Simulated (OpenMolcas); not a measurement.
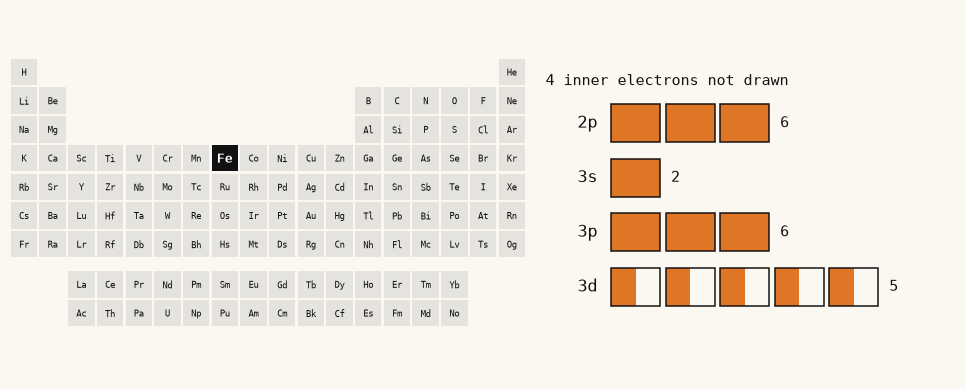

Left, the place of iron in the periodic table; right, the outer shells of the leading configuration of the lowest level: a box for each of the 2l + 1 orbitals, shaded by the share of the shell that is filled, with the electron count at the right.

**Fe³⁺: multiconfigurational calculation (part 1 of 2)**

System: Fe³⁺, among 6 point charges of −2.2 e at 2.13 Å, octahedron (Oh), whose field is part of the energies.
Method: state-averaged CASSCF, active space 5 electrons in the shell 3d, basis ANO-RCC-VDZP, DKH2 scalar Hamiltonian, spin-orbit coupling by RASSI with atomic mean-field integrals (OpenMolcas).

## The input
```
&GATEWAY
Coord
1

Fe 0.0 0.0 0.0
Basis=ANO-RCC-VDZP
Group=XYZ
NoMove
AngMom=0.0 0.0 0.0
AMFI
XField
3 Angstrom 0
2.130000 0.000000 0.000000 -2.200000
0.000000 2.130000 0.000000 -2.200000
0.000000 0.000000 2.130000 -2.200000
&SEWARD
&RASSCF
FileOrb=start.orb
Symmetry=1
Spin=6
nActEl=5 0 0
Inactive=3 6
Ras2=5 0
CIRoot=1 1 1
SDav=1
CIMx=300
Iter=120 100
PrWF=0.3
OrbListing=Nothing
MaxOrb=0
>>> COPY $Project.JobIph JOB001
&RASSCF
FileOrb=start.orb
Symmetry=1
Spin=4
nActEl=5 0 0
Inactive=3 6
Ras2=5 0
CIRoot=24 24 1
SDav=24
CIMx=300
Iter=120 100
PrWF=0.3
OrbListing=Nothing
MaxOrb=0
>>> COPY $Project.JobIph JOB002
&RASSCF
FileOrb=start.orb
Symmetry=1
Spin=2
nActEl=5 0 0
Inactive=3 6
Ras2=5 0
CIRoot=75 75 1
SDav=75
CIMx=300
Iter=120 100
PrWF=0.3
OrbListing=Nothing
MaxOrb=0
>>> COPY $Project.JobIph JOB003
&RASSI
NrOfJobIphs=3 1 24 75
1
1 2 3 4 5 6 7 8 9 10 11 12 13 14 15 16 17 18 19 20 21 22 23 24
1 2 3 4 5 6 7 8 9 10 11 12 13 14 15 16 17 18 19 20 21 22 23 24 25 26 27
28 29 30 31 32 33 34 35 36 37 38 39 40 41 42 43 44 45 46 47 48 49 50 51
52 53 54 55 56 57 58 59 60 61 62 63 64 65 66 67 68 69 70 71 72 73 74 75
IphNames
JOB001
JOB002
JOB003
EJob
SpinOrbit
DIPRint=1.0
SOCoupling=1000.0
Subsets=2
Property=9
'ANGMOM' 1 'ANGMOM' 2 'ANGMOM' 3 'MLTPL  1' 1 'MLTPL  1' 2 'MLTPL  1' 3
'AMFI' 1 'AMFI' 2 'AMFI' 3
SOProperty=3
'ANGMOM' 1 'ANGMOM' 2 'ANGMOM' 3
```

The file start.orb holds starting orbitals from an earlier step. A driver script formed the levels outside the program, from RASSI's spin-orbit matrix and the active-space energies, averaged over the components of each term or state.

Hardware: 1 CPU thread, shared host.

## The program's output (extracts)
```
--- SEWARD ---
Basis set label: FE.ANO-RCC...5S4P2D1F.

      Electronic valence basis set:
      ------------------
      Associated Effective Charge  26.000000 au
      Associated Actual Charge     26.000000 au
      Nuclear Model: Point charge

      Shell  nPrim  nBasis  Cartesian Spherical Contaminant
         s      21       5        X
         p      15       4        X
         d      10       2                 X
         f       6       1                 X
                  Relativistic Douglas-Kroll-Hess integrals:
                    - DKH order of Hamiltonian: 2
                    - DKH order of Properties : 0
                  Atomic mean-field integrals
--- RASSCF ---
Wave function specifications:
      -----------------------------

      Number of closed shell electrons          18
      Number of electrons in active shells       5
      Max number of holes in RAS1 space          0
      Max nr of electrons in RAS3 space          0
      Number of inactive orbitals                9
      Number of active orbitals                  5
      Number of secondary orbitals              20
      Spin quantum number                      2.5
      State symmetry                             1
Orbital specifications:
      -----------------------

      Symmetry species                           1   2
                                                ag  au
      Frozen orbitals                            0   0
      Inactive orbitals                          3   6
      Active orbitals                            5   0
      RAS1 orbitals                              0   0
      RAS2 orbitals                              5   0
      RAS3 orbitals                              0   0
      Secondary orbitals                         7  13
      Deleted orbitals                           0   0
      Number of basis functions                 15  19
      Number of CSFs                             1
      Number of root(s) required                 1
      Iter CI   SX   CI       RASSCF       Energy    max ROT     max BLB   max BLB  Level Ln srch  Step   QN
          iter iter root      energy       change     param      element    value   shift minimum  type update
 Nr of preliminary CI iterations:   1
      Total energies have been shifted. Add                -1000.00 au
        1   1    5    1  -279.03398188    0.00E+00  -1.85E-01*   6  13 1  3.83E-01*  0.09   0.00    SX    NO
        2   1    5    1  -279.28686408   -2.53E-01*  4.55E-02    6  12 2  2.67E-01*  0.45   0.00    SX    NO
        3   1    5    1  -279.31434861   -2.75E-02* -2.01E-02    6  12 2 -5.42E-02*  0.32   0.00    SX    NO
        4   1    5    1  -279.31705360   -2.70E-03* -7.26E-03    5  11 2  2.98E-02*  0.37   0.00    SX    NO
        5   1    5    1  -279.31749750   -4.44E-04* -2.13E-03    6  12 2 -1.01E-02*  0.35   0.72    QN   YES
        6   1    3    1  -279.31757492   -7.74E-05*  6.38E-05    4  10 2  1.63E-04*  0.35   1.01    QN   YES
        7   1    3    1  -279.31757497   -4.71E-08* -1.43E-05    6  12 2  4.89E-05   0.35   1.26    QN   YES
        8   1    2    1  -279.31757497   -2.32E-09   1.93E-07    4   7 2 -7.39E-07   0.35   1.00    QN   YES
      Convergence after  8 iterations
        9   1    2    1  -279.31757497   -2.05E-12   1.93E-07    4   7 2 -9.77E-08   0.35   1.00    QN   YES
      Natural orbitals and occupation numbers for root  1
      sym 1:   1.000000   1.000000   1.000000   1.000000   1.000000
::    RASSCF root number  1 Total energy:  -1279.31757497
--- RASSCF ---
Wave function specifications:
      -----------------------------

      Number of closed shell electrons          18
      Number of electrons in active shells       5
      Max number of holes in RAS1 space          0
      Max nr of electrons in RAS3 space          0
      Number of inactive orbitals                9
      Number of active orbitals                  5
      Number of secondary orbitals              20
      Spin quantum number                      1.5
      State symmetry                             1
Orbital specifications:
      -----------------------

      Symmetry species                           1   2
                                                ag  au
      Frozen orbitals                            0   0
      Inactive orbitals                          3   6
      Active orbitals                            5   0
      RAS1 orbitals                              0   0
      RAS2 orbitals                              5   0
      RAS3 orbitals                              0   0
      Secondary orbitals                         7  13
      Deleted orbitals                           0   0
      Number of basis functions                 15  19
      Number of CSFs                            24
      Number of root(s) required                24
      Iter CI   SX   CI       RASSCF       Energy    max ROT     max BLB   max BLB  Level Ln srch  Step   QN
          iter iter root      energy       change     param      element    value   shift minimum  type update
 Nr of preliminary CI iterations:   1
      Total energies have been shifted. Add                -1000.00 au
        1   1    3    0  -279.10066277    0.00E+00   1.45E-02    8  15 1 -2.37E-02*  0.35   0.00    SX    NO
        2   1    5    0  -279.10202866   -1.37E-03*  2.42E-03    6  10 2 -2.02E-02*  0.33   0.00    SX    NO
        3   1    4    0  -279.10216375   -1.35E-04* -1.80E-03    6  10 2  3.76E-03*  0.33   0.00    SX    NO
        4   1    4    0  -279.10218218   -1.84E-05* -5.42E-04    6  10 2 -2.52E-03*  0.33   0.00    SX    NO
        5   1    4    0  -279.10218501   -2.83E-06*  1.90E-04    6  10 2  8.10E-04*  0.33   0.72    QN   YES
        6   1    3    0  -279.10218556   -5.54E-07*  9.10E-06    6  10 2 -2.87E-05   0.33   1.01    QN   YES
        7   1    3    0  -279.10218556   -1.14E-09  -2.23E-06    6  10 2 -7.74E-06   0.33   1.27    QN   YES
      Convergence after  7 iterations
        8   1    3    0  -279.10218556   -5.68E-11  -2.23E-06    8  15 1  1.07E-07   0.33   1.27    QN   YES
      Natural orbitals and occupation numbers for root  1
      sym 1:   1.620613   1.009276   0.982407   1.009091   0.378613
      Natural orbitals and occupation numbers for root  2
      sym 1:   1.013291   1.010288   0.382109   1.616771   0.977541
      Natural orbitals and occupation numbers for root  3
      sym 1:   1.616811   1.013345   0.382080   1.010220   0.977544
::    RASSCF root number  1 Total energy:  -1279.15184380
::    RASSCF root number  2 Total energy:  -1279.15184380
::    RASSCF root number  3 Total energy:  -1279.15184380
::    RASSCF root number  4 Total energy:  -1279.14854810
::    RASSCF root number  5 Total energy:  -1279.14854810
::    RASSCF root number  6 Total energy:  -1279.14854810
::    RASSCF root number  7 Total energy:  -1279.14749804
::    RASSCF root number  8 Total energy:  -1279.14749804
::    RASSCF root number  9 Total energy:  -1279.14705959
::    RASSCF root number 10 Total energy:  -1279.11687492
::    RASSCF root number 11 Total energy:  -1279.11687492
::    RASSCF root number 12 Total energy:  -1279.11687492
::    RASSCF root number 13 Total energy:  -1279.10790162
::    RASSCF root number 14 Total energy:  -1279.10790162
::    RASSCF root number 15 Total energy:  -1279.10790162
::    RASSCF root number 16 Total energy:  -1279.10560978
::    RASSCF root number 17 Total energy:  -1279.10560978
::    RASSCF root number 18 Total energy:  -1279.03434443
::    RASSCF root number 19 Total energy:  -1279.03434443
::    RASSCF root number 20 Total energy:  -1279.03434443
::    RASSCF root number 21 Total energy:  -1279.03037926
::    RASSCF root number 22 Total energy:  -1279.03037926
::    RASSCF root number 23 Total energy:  -1279.03037926
::    RASSCF root number 24 Total energy:  -1279.02950190
--- RASSCF ---
Wave function specifications:
      -----------------------------

      Number of closed shell electrons          18
      Number of electrons in active shells       5
      Max number of holes in RAS1 space          0
      Max nr of electrons in RAS3 space          0
      Number of inactive orbitals                9
      Number of active orbitals                  5
      Number of secondary orbitals              20
      Spin quantum number                      0.5
      State symmetry                             1
Orbital specifications:
      -----------------------

      Symmetry species                           1   2
                                                ag  au
      Frozen orbitals                            0   0
      Inactive orbitals                          3   6
      Active orbitals                            5   0
      RAS1 orbitals                              0   0
      RAS2 orbitals                              5   0
      RAS3 orbitals                              0   0
      Secondary orbitals                         7  13
      Deleted orbitals                           0   0
      Number of basis functions                 15  19
      Number of CSFs                            75
      Number of root(s) required                75
      Iter CI   SX   CI       RASSCF       Energy    max ROT     max BLB   max BLB  Level Ln srch  Step   QN
          iter iter root      energy       change     param      element    value   shift minimum  type update
 Nr of preliminary CI iterations:   1
      Total energies have been shifted. Add                -1000.00 au
        1   1    3    0  -278.97386970    0.00E+00  -8.15E-03    6  13 1 -1.34E-02*  0.33   0.00    SX    NO
        2   1    5    0  -278.97436314   -4.93E-04*  1.50E-03    6  10 2 -1.24E-02*  0.31   0.00    SX    NO
        3   1    4    0  -278.97441468   -5.15E-05*  1.07E-03    6  10 2  2.51E-03*  0.32   0.00    SX    NO
        4   1    4    0  -278.97442215   -7.47E-06* -3.46E-04    6  10 2 -1.64E-03*  0.32   0.00    SX    NO
        5   1    4    0  -278.97442338   -1.23E-06*  1.19E-04    6  10 2  5.58E-04*  0.32   0.71    QN   YES
        6   1    3    0  -278.97442363   -2.56E-07*  4.57E-06    6  10 2 -1.74E-05   0.32   1.01    QN   YES
        7   1    3    0  -278.97442363   -3.80E-10  -1.13E-06    6  10 2 -4.53E-06   0.32   1.28    QN   YES
      Convergence after  7 iterations
        8   1    3    0  -278.97442363   -2.11E-11  -1.13E-06    6  13 1  4.06E-08   0.32   1.28    QN   YES
      Natural orbitals and occupation numbers for root  1
      sym 1:   1.027789   1.441349   0.530399   1.427846   0.572618
      Natural orbitals and occupation numbers for root  2
      sym 1:   1.444453   0.532509   0.568825   1.428919   1.025295
      Natural orbitals and occupation numbers for root  3
      sym 1:   1.408602   0.521588   0.597479   1.055469   1.416862
::    RASSCF root number  1 Total energy:  -1279.08060166
::    RASSCF root number  2 Total energy:  -1279.08060166
::    RASSCF root number  3 Total energy:  -1279.08060166
::    RASSCF root number  4 Total energy:  -1279.07903452
::    RASSCF root number  5 Total energy:  -1279.07780294
::    RASSCF root number  6 Total energy:  -1279.07780294
::    RASSCF root number  7 Total energy:  -1279.07780294
::    RASSCF root number  8 Total energy:  -1279.07751423
::    RASSCF root number  9 Total energy:  -1279.07751423
::    RASSCF root number 10 Total energy:  -1279.07751423
::    RASSCF root number 11 Total energy:  -1279.07671710
::    RASSCF root number 12 Total energy:  -1279.07671710
::    RASSCF root number 13 Total energy:  -1279.07503983
::    RASSCF root number 14 Total energy:  -1279.05183643
::    RASSCF root number 15 Total energy:  -1279.05183643
::    RASSCF root number 16 Total energy:  -1279.05183643
::    RASSCF root number 17 Total energy:  -1279.04578842
::    RASSCF root number 18 Total energy:  -1279.04578842
::    RASSCF root number 19 Total energy:  -1279.03845953
::    RASSCF root number 20 Total energy:  -1279.03845953
::    RASSCF root number 21 Total energy:  -1279.03845953
::    RASSCF root number 22 Total energy:  -1279.03577996
::    RASSCF root number 23 Total energy:  -1279.03284739
::    RASSCF root number 24 Total energy:  -1279.03284739
::    RASSCF root number 25 Total energy:  -1279.03284739
::    RASSCF root number 26 Total energy:  -1279.02209502
::    RASSCF root number 27 Total energy:  -1279.02209502
::    RASSCF root number 28 Total energy:  -1279.02209502
::    RASSCF root number 29 Total energy:  -1279.02019397
::    RASSCF root number 30 Total energy:  -1279.02019397
```

(Continued in part 2.) Outcome of the run: converged.

Run time: the OpenMolcas run behind this took 46 s (wall time) on one thread (processor not recorded).
